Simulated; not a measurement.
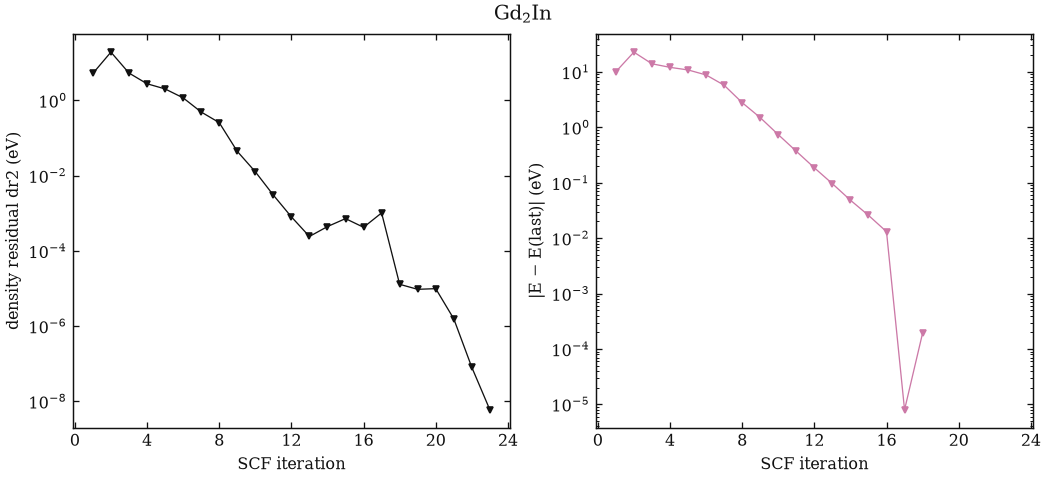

The plot shows the SCF iterations of a calculation: density residual dr2, distance of the Harris–Foulkes energy from its last value. Energy differences below 3 × 10⁻⁶ eV aren't drawn. dr2 is the charge part; the magnetisation has a residual of its own.

Gd2In (P6_3/mmc, 6 atoms in the cell); the program, DFT PBE, scalar-relativistic, plane waves, PAW; cutoff 420 eV, 6×6×4 k-mesh, Gaussian smearing of 0.1 eV, collinear spins.

### Was self-consistency reached?

It converged, after 23 iterations. The residual falls unevenly and jumps up by a factor of two or more twice on the way down. The program keeps the magnetisation out of the quasi-Newton mixer until iteration 15 and then restarts the mixer with it.

Time and hardware: the PBE single point behind this (6 atoms in its input) needed 5.1 s (wall time) on 8 threads of Intel Xeon 6975P-C (Granite Rapids), with a peak memory of 1.2 GiB. The host was shared with other jobs. The program was a development build.
